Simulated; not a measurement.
## Zn_Al (0) in a 96-atom cell of AlN (P6_3mc)

How does the lattice of AlN (P6_3mc) respond to Zn_Al at charge 0, and which states lie at the filling edge? The model is a cell of 96 host atoms with 1 Al taken out and 1 Zn put in.

Method: plane-wave PAW DFT, PBE; relaxation and single points of a defect supercell.

## (1) The structure

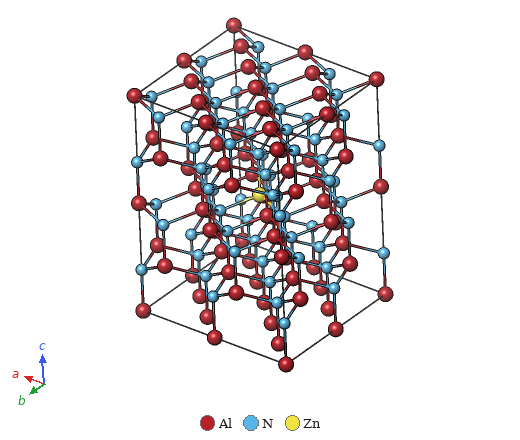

The starting structure, seen from a free direction (aluminium red, nitrogen blue, zinc yellow). Some periodic images of atoms are drawn too.

The cell holds 96 atoms: 47 Al, 48 N and 1 Zn. Its edges and angles: a = 10.844 Å, b = 10.844 Å, c = 10.036 Å, α = 90.0°, β = 90.0°, γ = 120.0°. It derives from AlN (space group P6_3mc). Nearest the centre at fractional (0.667, 0.667, 0.500): Zn77 at 0.00 Å, N82 at 1.90 Å, N84 at 1.90 Å, N83 at 1.90 Å, N92 at 1.91 Å, Al73 at 3.09 Å, Al75 at 3.09 Å, Al74 at 3.09 Å.

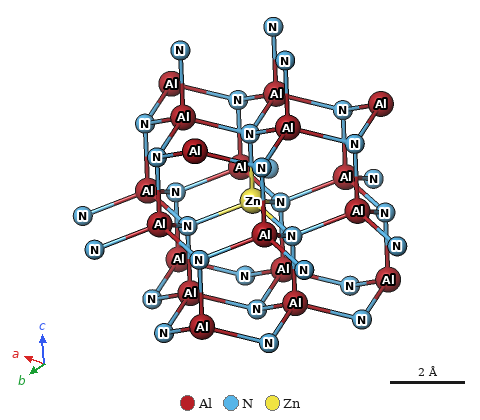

The atoms within 5 Å of the centre.

Screening for the image-charge correction: ε∞ = (4.48, 4.48, 4.70), ε0 = (8.29, 8.29, 9.84), from a response run on this crystal (DFPT, PBE) at that run's own cell.

The cell's shortest repeat is 10.0 Å.

Spin is on, and the cell's moment is fixed at 1 μB.

## (2) Geometry, PBE

Random displacements of about 0.05 Å break the site symmetry at the start, so that the relaxation can reach a distorted minimum if there is one. Forces are taken at the zone centre alone. The electron count is odd, so at least one spin is unpaired; this run locks the moment at 1 μB.

q0_M1.relax_smeared/input.yaml

```yaml
crystal:
  lattice:
    - [4.69544249, 2.71091498, 0.0]
    - [-4.69544249, 2.71091498, 0.0]
    - [0.0, 0.0, 5.01779134]
  atoms:
    - { symbol: Al, position: [0.0, 0.33333333, 0.50021897] }
    - { symbol: Al, position: [0.33333333, 0.0, 0.50021897] }
    - { symbol: Al, position: [0.66666667, 0.66666667, 0.50021897] }
    - { symbol: Al, position: [0.0, 0.66666667, 1.00021896] }
    - { symbol: Al, position: [0.33333333, 0.33333333, 1.00021896] }
    - { symbol: Al, position: [0.66666667, 0.0, 1.00021896] }
    - { symbol: "N", position: [0.0, 0.66666667, 0.38177103] }
    - { symbol: "N", position: [0.33333333, 0.33333333, 0.38177103] }
    - { symbol: "N", position: [0.66666667, 0.0, 0.38177103] }
    - { symbol: "N", position: [0.0, 0.33333333, 0.88177103] }
    - { symbol: "N", position: [0.33333333, 0.0, 0.88177103] }
    - { symbol: "N", position: [0.66666667, 0.66666667, 0.88177103] }
  supercell: [2, 2, 2]
  defects: [{ substitution: { at: 76, symbol: Zn } }]
basis:
  ecutwfc: 420
  xc_grid: 2
hamiltonian:
  xc: pbe
kpoints:
  mp_grid: { grid: [1, 1, 1] }
magnetization:
  spin_polarized: true
  initial_magnetization: 1
  spin_locking: { lock_magnetization: hard }
scf:
  occupations: { method: fermi_dirac, width: 0.01 }
  max_iter: 100
output:
  forces: true
  charged_corrections: { epsilon: [4.48, 4.48, 4.7], static_epsilon: [8.29, 8.29, 9.84] }
relax:
  f_tol: 0.01
  max_steps: 80
  random_displacement: { amplitude: 0.05, seed: 2979 }
checkpoint:
  write: "../q0_M1.relax_smeared.run"
  compress: false
  write_wavefunctions: true
  write_every: 100000
```

The run is started by

```sh
> dft run input.yaml --threads 4 --pin off --max-ram 9420MiB --backend cpu --events-out ev --progress --plain --runs-dir out
```

Numbers of over 12 decimals in the logs are rounded to 6 here.

Log:

```text
[... repeated set-up lines and file paths are left out, and long positions are rounded to six places ...]
Engine: dft, aarch64-unknown-linux-gnu
Pseudopotentials: kind: paw
Pseudopotential: Al, paw, valence charge 3, recommended cutoff 420 eV (normal), Al.paw
Pseudopotential: N, paw, valence charge 5, recommended cutoff 420 eV (normal), N.paw
Pseudopotential: Zn, paw, valence charge 12, recommended cutoff 420 eV (normal), Zn.paw
Functional definition: PBE
  parameter kappa = 0.804
  parameter beta = 0.066725
  exchange = pbe_x(kappa = kappa, mu = beta*pi^2/3)
  correlation = pbe_c(beta = beta)
Crystal: 96 atoms, lattice volume = 1021.939 Å³
Basis set: ecut = 420 eV, 20001 PW (Γ), exchange–correlation on 150×150×144 points (8 copies of the dense FFT grid, shifted against one another)
Bands: 293, of which v1, the nominal top of the filled ones, is band 197 counted from 1 (196 counted from 0)
Symmetry: 1 space group operations
k-points: 1
Non-local potential: Al, projectors of the file, l = 0: 2, l = 1: 2, l = 2: 1
Non-local potential: N, projectors of the file, l = 0: 2, l = 1: 2, l = 2: 1
Non-local potential: Zn, projectors of the file, l = 0: 2, l = 1: 2, l = 2: 3, l = 3: 1
PAW form: soft (Blöchl's): semilocal exchange-correlation on the pseudo side does not see the compensation charge
PAW one-centre angular grid: Al, 110 points (default); XC on 64 Gauss nodes
PAW one-centre angular grid: N, 110 points (default); XC on 64 Gauss nodes
PAW one-centre angular grid: Zn, 590 points (default); XC on 64 Gauss nodes
Initial density: superposition of atomic densities (chi_scale 0.1, normalization cell, long waves kept (reshape's long-wave potential 0.27 eV rms))
Starting moments: Σ|m| = 1 μB on 96 of 96 sites
Initial wavefunctions: pseudopotential atomic-orbital guess
Functional: x = pbe(κ = 0.804, μ = 0.219515), c = pbe(β = 0.066725)
SCF iter   1: F=—  HF=-47204.788695 eV  |F-HF|=—  |Δ(HF+E_count)|=         —  Δρ=6.82e-2 (↑6.82e-2 ↓6.72e-2)  dr2=2.32e2  dr2_m=2.39e-2  M=1.000 μB ∫|m|=1.005 μB  β_m=0.30  ethr=3.10e-3  ⟨swp⟩=6.0  Hψ=2276  notcnv=0  defer=112
preconditioner: auto → Resta (q_TF=auto, 2.327 Å⁻¹)  ε∞=3.7  [insulator: Δε(μ)=0.138 eV  Ē_g=14.044 eV  σ=0.010 eV  W_gap=1.00  n_scr=216 (ndim 8)  ℏωp=23.0 eV  f_vac=0.000  D(μ)=0.22/eV (n_scr^D=0)  ε∞_Penn≈3.7]
spin=Collinear: Resta preconditioning applied to the charge; magnetization (m = ρ↑ − ρ↓) channel mixes plain (no charge-response kernel on spin).
SCF iter   2: F=—  HF=-47152.067331 eV  |F-HF|=—  |Δ(HF+E_count)|=    5.27e1  Δρ=3.25e-2 (↑3.25e-2 ↓3.23e-2)  dr2=5.39e1  dr2_m=9.19e-2  M=1.000 μB ∫|m|=1.036 μB  β_m=0.42  ethr=3.10e-3  ⟨swp⟩=3.0  Hψ=1088  notcnv=0  defer=174
SCF iter   3: F=—  HF=-47138.348848 eV  |F-HF|=—  |Δ(HF+E_count)|=    1.37e1  Δρ=1.53e-2 (↑1.41e-2 ↓1.53e-2)  dr2=5.57e0  dr2_m=6.68e-2  M=1.000 μB ∫|m|=1.056 μB  β_m=0.60  ethr=3.10e-3  ⟨swp⟩=2.0  Hψ=1068  notcnv=0  defer=174
SCF iter   4: F=—  HF=-47138.325188 eV  |F-HF|=—  |Δ(HF+E_count)|=   2.37e-2  Δρ=1.10e-2 (↑6.52e-3 ↓1.10e-2)  dr2=3.23e0  dr2_m=1.07e-1  M=1.000 μB ∫|m|=1.103 μB  β_m=0.57  ethr=1.42e-3  ⟨swp⟩=2.5  Hψ=734  notcnv=0  defer=174
SCF iter   5: F=—  HF=-47137.943214 eV  |F-HF|=—  |Δ(HF+E_count)|=   3.82e-1  Δρ=4.82e-3 (↑1.44e-3 ↓4.82e-3)  dr2=3.95e-1  dr2_m=4.78e-2  M=1.000 μB ∫|m|=1.106 μB  β_m=0.59  ethr=8.21e-4  ⟨swp⟩=2.0  Hψ=970  notcnv=0  defer=174
SCF iter   6: F=—  HF=-47137.928831 eV  |F-HF|=—  |Δ(HF+E_count)|=   1.44e-2  Δρ=2.93e-3 (↑7.58e-4 ↓2.93e-3)  dr2=1.22e-1  dr2_m=1.95e-2  M=1.000 μB ∫|m|=1.103 μB  β_m=0.80  ethr=1.01e-4  ⟨swp⟩=2.5  Hψ=618  notcnv=0  defer=174
SCF iter   7: F=—  HF=-47137.935156 eV  |F-HF|=—  |Δ(HF+E_count)|=   6.33e-3  Δρ=9.06e-4 (↑5.88e-4 ↓9.06e-4)  dr2=1.78e-2  dr2_m=3.75e-4  M=1.000 μB ∫|m|=1.092 μB  β_m=0.66  ethr=3.11e-5  ⟨swp⟩=3.0  Hψ=749  notcnv=0  defer=174
SCF iter   8: F=—  HF=-47137.931609 eV  |F-HF|=—  |Δ(HF+E_count)|=   3.55e-3  Δρ=9.64e-4 (↑1.78e-4 ↓9.64e-4)  dr2=1.58e-2  dr2_m=1.73e-3  M=1.000 μB ∫|m|=1.088 μB  β_m=0.57  ethr=4.53e-6  ⟨swp⟩=2.0  Hψ=990  notcnv=0  defer=174
SCF iter   9: F=—  HF=-47137.930563 eV  |F-HF|=—  |Δ(HF+E_count)|=   1.05e-3  Δρ=4.06e-4 (↑1.18e-4 ↓4.06e-4)  dr2=2.63e-3  dr2_m=4.11e-4  M=1.000 μB ∫|m|=1.096 μB  β_m=0.56  ethr=4.03e-6  ⟨swp⟩=2.0  Hψ=698  notcnv=0  defer=174
SCF iter  10: F=—  HF=-47137.930766 eV  |F-HF|=—  |Δ(HF+E_count)|=   2.03e-4  Δρ=2.20e-4 (↑5.40e-5 ↓2.20e-4)  dr2=7.50e-4  dr2_m=1.16e-4  M=1.000 μB ∫|m|=1.095 μB  β_m=0.52  ethr=6.70e-7  ⟨swp⟩=2.0  Hψ=425  notcnv=0  defer=174
SCF iter  11: F=—  HF=-47137.931806 eV  |F-HF|=—  |Δ(HF+E_count)|=   1.04e-3  Δρ=9.89e-5 (↑1.38e-5 ↓9.89e-5)  dr2=1.53e-4  dr2_m=2.26e-5  M=1.000 μB ∫|m|=1.095 μB  β_m=0.58  ethr=1.91e-7  ⟨swp⟩=2.0  Hψ=690  notcnv=0  defer=174
SCF iter  12: F=—  HF=-47137.931800 eV  |F-HF|=—  |Δ(HF+E_count)|=   6.08e-6  Δρ=2.09e-5 (↑9.95e-6 ↓2.09e-5)  dr2=9.19e-6  dr2_m=6.24e-7  M=1.000 μB ∫|m|=1.095 μB  β_m=0.51  ethr=3.89e-8  ⟨swp⟩=2.0  Hψ=568  notcnv=0  defer=174
SCF iter  13: F=—  HF=-47137.931800 eV  |F-HF|=—  |Δ(HF+E_count)|=   3.43e-7  Δρ=1.08e-5 (↑4.55e-6 ↓1.08e-5)  dr2=2.09e-6  dr2_m=2.08e-7  M=1.000 μB ∫|m|=1.095 μB  β_m=0.55  ethr=6.36e-10  ⟨swp⟩=3.0  Hψ=1353  notcnv=0
SCF iter  14: F=—  HF=-47137.931800 eV  |F-HF|=—  |Δ(HF+E_count)|=   1.92e-7  Δρ=3.39e-6 (↑2.20e-6 ↓3.39e-6)  dr2=2.34e-7  dr2_m=1.15e-8  M=1.000 μB ∫|m|=1.095 μB  β_m=0.63  ethr=5.31e-10  ⟨swp⟩=3.0  Hψ=993  notcnv=0
SCF iter  15: F=-47137.931800 eV  HF=-47137.931800 eV  |F-HF|=6.82e-8  |Δ(HF+E_count)|=   4.14e-8  Δρ=1.83e-6 (↑1.04e-6 ↓1.83e-6)  dr2=9.08e-8  dr2_m=3.98e-9  M=1.000 μB ∫|m|=1.095 μB  ethr=5.97e-11  ⟨swp⟩=2.5  Hψ=988  notcnv=0
SCF 1 converged in 15 iterations: F = -47137.931800 eV  dr2 = 9.08e-8
  greatest PAW one-centre occupation: 0.987 electrons in one spin orbital (limit 2), on the Zn atom at site 76 (counted from 0), in its partial waves of l = 2
relax step   1: F+E_penalty+E_count = -47137.93179998 eV  Δ(F+E_penalty+E_count) = +0.000e0 eV  max|allowed force component| = 2.906e0 eV/Å  Δτ_max = 0.0000 Å  (15 SCF iters, dr2 threshold 2.50e-6 eV, accepted)
[... the SCF cycles and remarks between the steps are left out from here to the last step ...]
relax step   2: F+E_penalty+E_count = -47139.85106552 eV  Δ(F+E_penalty+E_count) = -1.919e0 eV  max|allowed force component| = 1.631e0 eV/Å  Δτ_max = 0.0603 Å  (8 SCF iters, dr2 threshold 1.00e-4 eV, accepted)
relax step   3: F+E_penalty+E_count = -47140.57932287 eV  Δ(F+E_penalty+E_count) = -7.283e-1 eV  max|allowed force component| = 9.452e-1 eV/Å  Δτ_max = 0.2000 Å  (8 SCF iters, dr2 threshold 1.00e-4 eV, accepted)
relax step   4: F+E_penalty+E_count = -47140.68504573 eV  Δ(F+E_penalty+E_count) = -1.057e-1 eV  max|allowed force component| = 4.175e-1 eV/Å  Δτ_max = 0.2000 Å  (8 SCF iters, dr2 threshold 1.00e-4 eV, accepted)
relax step   5: F+E_penalty+E_count = -47140.70002979 eV  Δ(F+E_penalty+E_count) = -1.498e-2 eV  max|allowed force component| = 1.375e-1 eV/Å  Δτ_max = 0.0616 Å  (8 SCF iters, dr2 threshold 3.40e-5 eV, accepted)
relax step   6: F+E_penalty+E_count = -47140.70265762 eV  Δ(F+E_penalty+E_count) = -2.628e-3 eV  max|allowed force component| = 1.202e-2 eV/Å  Δτ_max = 0.0193 Å  (7 SCF iters, dr2 threshold 2.05e-6 eV, accepted)
SCF iter   1: F=—  HF=-47140.701697 eV  |F-HF|=—  |Δ(HF+E_count)|=         —  Δρ=4.66e-5 (↑4.61e-5 ↓4.66e-5)  dr2=7.37e-5  dr2_m=1.61e-6  M=1.000 μB ∫|m|=1.125 μB  β_m=0.30  ethr=2.38e-7  ⟨swp⟩=4.0  Hψ=1361  notcnv=0  defer=174
SCF iter   2: F=—  HF=-47140.702747 eV  |F-HF|=—  |Δ(HF+E_count)|=   1.05e-3  Δρ=3.10e-5 (↑3.10e-5 ↓2.90e-5)  dr2=2.79e-5  dr2_m=4.91e-7  M=1.000 μB ∫|m|=1.125 μB  β_m=0.53  ethr=1.88e-8  ⟨swp⟩=2.0  Hψ=680  notcnv=0  defer=174
SCF iter   3: F=—  HF=-47140.702739 eV  |F-HF|=—  |Δ(HF+E_count)|=   7.55e-6  Δρ=1.38e-5 (↑7.71e-6 ↓1.38e-5)  dr2=4.94e-6  dr2_m=2.35e-7  M=1.000 μB ∫|m|=1.125 μB  β_m=0.50  ethr=7.11e-9  ⟨swp⟩=2.0  Hψ=777  notcnv=0  defer=174
SCF iter   4: F=—  HF=-47140.702739 eV  |F-HF|=—  |Δ(HF+E_count)|=   4.89e-7  Δρ=3.99e-6 (↑3.31e-6 ↓3.99e-6)  dr2=6.31e-7  dr2_m=9.02e-9  M=1.000 μB ∫|m|=1.125 μB  β_m=0.55  ethr=1.26e-9  ⟨swp⟩=2.0  Hψ=779  notcnv=0  defer=174
SCF iter   5: F=—  HF=-47140.702739 eV  |F-HF|=—  |Δ(HF+E_count)|=   1.10e-8  Δρ=1.84e-6 (↑1.51e-6 ↓1.84e-6)  dr2=1.08e-7  dr2_m=3.14e-9  M=1.000 μB ∫|m|=1.125 μB  β_m=0.61  ethr=1.60e-10  ⟨swp⟩=2.0  Hψ=707  notcnv=0  defer=174
iter 6 did not close the SCF: its close was put off for a magnetic moment that had not settled (scf_convergence_deferred on its scf_iter line)
SCF iter   6: F=-47140.702739 eV  HF=-47140.702739 eV  |F-HF|=1.35e-8  |Δ(HF+E_count)|=  3.57e-10  Δρ=7.70e-7 (↑5.22e-7 ↓7.70e-7)  dr2=1.47e-8  dr2_m=6.77e-10  M=1.000 μB ∫|m|=1.125 μB  β_m=0.55  ethr=2.54e-11  ⟨swp⟩=3.0  Hψ=1282  notcnv=0
SCF iter   7: F=-47140.702739 eV  HF=-47140.702739 eV  |F-HF|=3.49e-10  |Δ(HF+E_count)|=   2.76e-9  Δρ=2.91e-7 (↑2.39e-7 ↓2.91e-7)  dr2=1.99e-9  dr2_m=1.65e-10  M=1.000 μB ∫|m|=1.125 μB  ethr=3.74e-12  ⟨swp⟩=1.0  Hψ=1347  notcnv=0
SCF 7 converged in 7 iterations: F = -47140.702739 eV  dr2 = 1.99e-9
relax step   7: F+E_penalty+E_count = -47140.70273854 eV  Δ(F+E_penalty+E_count) = -8.092e-5 eV  max|allowed force component| = 3.833e-3 eV/Å  Δτ_max = 0.0018 Å  (7 SCF iters, accepted)
NSCF: frozen V_eff on 1 k-points
the band table was solved once a step of the walk had ended and its energy, with any forces and stress, was formed, with the checks that follow a solve (2776 applications of the Hamiltonian). They found nothing against the state; [...]
SCF converged after 7 iterations
Stability checked in part: among states of this total moment the steps that led to this state did not find it unstable. No probe was made; neither looks for a lower state of another moment (fixed_total_moment; see scf.lower_state_search)
Magnetization: 1.0000 μB (197.0000 up, 196.0000 down)
Absolute magnetization: 1.1317 μB (∫|ρ↑−ρ↓|, with the PAW one-centre terms)
Spin contamination: 0.0016 ħ² per cell (⟨S²⟩ above its minimum at these occupations)
Per-site moments (μB) at R_I (Å): [(5.348721322584377e-5, 0.784748), (5.3528923674334454e-5, 0.784753), (6.316245703999288e-5, 0.784729), [... 93 left out ...]
Free energy (F): -47140.702739 eV
Harris-Foulkes:  -47140.702739 eV  (|F-HF|=3.49e-10)
Internal energy: -47140.702663 eV  (E = F + TS)
E sigma→0 (E₀):  -47140.702701 eV
Entropy (-TS):   -0.000076 eV (-0.001 meV/atom)
Fermi energy:    7.137373 (↑ 9.017473, ↓ 7.137237) eV
--- Per-component energies (eV) ---
  E_band       = 702.987928
  E_kinetic    = 7722.684205
  E_local      = -13106.249998  (includes V_loc(G=0)·N_el)
  E_nonlocal   = 3257.412843
  E_hartree    = 4760.683977
  E_xc         = -4973.816765
  E_vxc        = -5190.009216  (∫ρ·V_xc dr)
  E_paw        = -29921.629281  (= ΣΔE_a)
  E_vpaw       = -1502.220815  (= ΣTr[D̂ρ^β])
  E_aug_tail   = 0.004336  (compensation charges beyond the density's cutoff)
  E_ewald      = -14879.791979
  E_smearing   = -0.000076  (= −TS)
  E_closure    = -0.000000  (closes the sum)
  Σ components = -47140.702739   (vs F -47140.702739, Δ=0.00e0)
--- Forces (eV/Å), atoms counted from 1 ---
  atom   1  Al     0.00003535    -0.00000017     0.00029077
  atom   2  Al    -0.00027461     0.00009847     0.00021782
  [... 70 atoms left out ...]
  atom  73  Al     0.00212216     0.00089799    -0.00219009
  atom  74  Al    -0.00237003     0.00148312    -0.00228464
  atom  75  Al    -0.00038298    -0.00298646    -0.00232054
  [... 1 atom left out ...]
  atom  77  Zn    -0.00036666    -0.00007026    -0.00312892
  [... 4 atoms left out ...]
  atom  82  N     -0.00094870    -0.00053270     0.00084827
  atom  83  N      0.00135391    -0.00053155     0.00068791
  atom  84  N      0.00056419     0.00168287     0.00057603
  atom  85  Al    -0.00042237     0.00009882     0.00155733
  [... 1 atom left out ...]
  atom  87  Al     0.00003952    -0.00008043     0.00188901
  [... 4 atoms left out ...]
  atom  92  N     -0.00020072     0.00038187     0.00208594
  [... 4 atoms left out ...]
  max |Σ_I F_I| component: 6.31e-4 eV/Å
--- Band table (eV) ---
  k-point 0 ↑: bands = ["-8.0965", "-7.2618", "-7.2317", "-7.1596", [... 285 left out ...] "17.1513", "17.1907", "17.4197", "17.7804"]
  k-point 0 ↓: bands = ["-8.0789", "-7.2303", "-7.2167", "-7.1538", [... 285 left out ...] "17.1691", "17.2063", "17.4663", "17.7811"]
--- Relaxed structure (7 steps of the walk, 7 accepted, 0 SCFs on fresh bases) ---
  F+E_penalty+E_count = -47140.70273854 eV   max|allowed force component| = 3.833e-3 eV/Å
  atoms:
    - { symbol: Al, position: [-5.037066338368923e-5, 0.166858, 0.250077] }
    - { symbol: Al, position: [0.166698, 0.000109, 0.250077] }
    [... 70 atoms left out ...]
    - { symbol: Al, position: [0.499633, 0.666635, 0.250198] }
    - { symbol: Al, position: [0.666474, 0.499790, 0.250196] }
    - { symbol: Al, position: [0.833320, 0.833478, 0.250199] }
    [... 1 atom left out ...]
    - { symbol: Zn, position: [0.666475, 0.666632, 0.497067] }
    [... 4 atoms left out ...]
    - { symbol: N, position: [0.489822, 0.666634, 0.438851] }
    - { symbol: N, position: [0.666472, 0.489985, 0.438849] }
    - { symbol: N, position: [0.843120, 0.843283, 0.438853] }
    - { symbol: Al, position: [0.497522, 0.666634, 0.749577] }
    [... 1 atom left out ...]
    - { symbol: Al, position: [0.835423, 0.835586, 0.749573] }
    [... 4 atoms left out ...]
    - { symbol: N, position: [0.666470, 0.666633, 0.704735] }
    [... 4 atoms left out ...]
```

Run time: 3.4 min. Hardware: 4 threads of Arm Neoverse N1, shared host; peak memory 2 GiB.

Step by step:

```csv
step,energy less that of the first step (eV),largest force component (eV/Å)
1,0.0000,2.9056
2,-1.9193,1.6315
3,-2.6475,0.9452
4,-2.7532,0.4175
5,-2.7682,0.1375
6,-2.7709,0.0120
7,-2.7709,0.0038
```

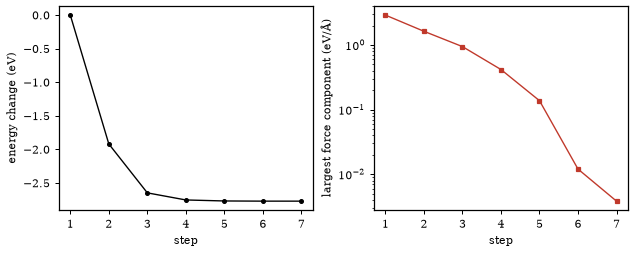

Energy and largest force along the relaxation.

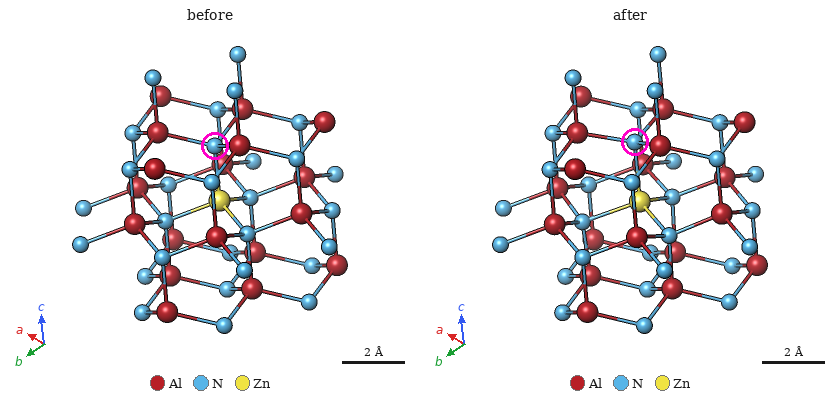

Before and after: the atoms that start within 5 Å of the centre. N92, which moves most, is ringed if it is among them.

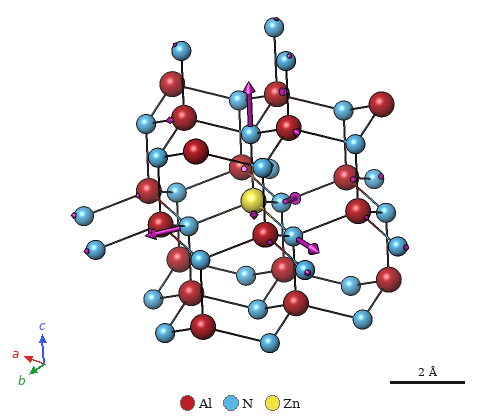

Displacements in the relaxation from the typed sites near the centre, exaggerated, the mean shift taken out; the longest in the cell stands for 0.14 Å.

The atoms that moved most (Å, from the sites as typed, ahead of the random displacement, the mean shift of all atoms taken out):

```csv
atom,dx,dy,dz,length
N92,0.000,0.000,0.142,0.142
N82,-0.094,-0.054,-0.018,0.110
N83,0.094,-0.054,-0.018,0.110
N84,0.000,0.108,-0.018,0.110
Zn77,0.000,0.000,-0.028,0.028
Al85,-0.021,-0.012,-0.003,0.025
Al87,0.000,0.025,-0.003,0.025
Al86,0.021,-0.012,-0.003,0.025
```

The largest force component ends at 0.0038 eV/Å, within the tolerance of 0.01 eV/Å. The energy fell by 2.77 eV, counted from the randomly displaced start.

Neighbours of Zn77 at the end:

```csv
atom,distance (Å)
N83,2.003
N84,2.003
N82,2.003
N92,2.084
Al73,3.068
Al74,3.068
Al75,3.068
N80,3.079
Al86,3.127
Al87,3.127
Al85,3.127
```

[end of part 1 of 3]

[Logs are printed without paths, hosts, clocks, repeated set-up lines and the standing remarks that a program may print on its own settings, such as how far it seeks lower states.]

[Hosts, paths, dates, database ids (printed as entryN), source tags and the programs' standing remarks are cut or masked in the printed files.]

[A defect's name tells the site on which it was built; relaxed atoms can leave that site.]

[For some hosts the program warned that the k-mesh of the response run may be too coarse for force constants and the static dielectric constant; such warnings are not shown here.]
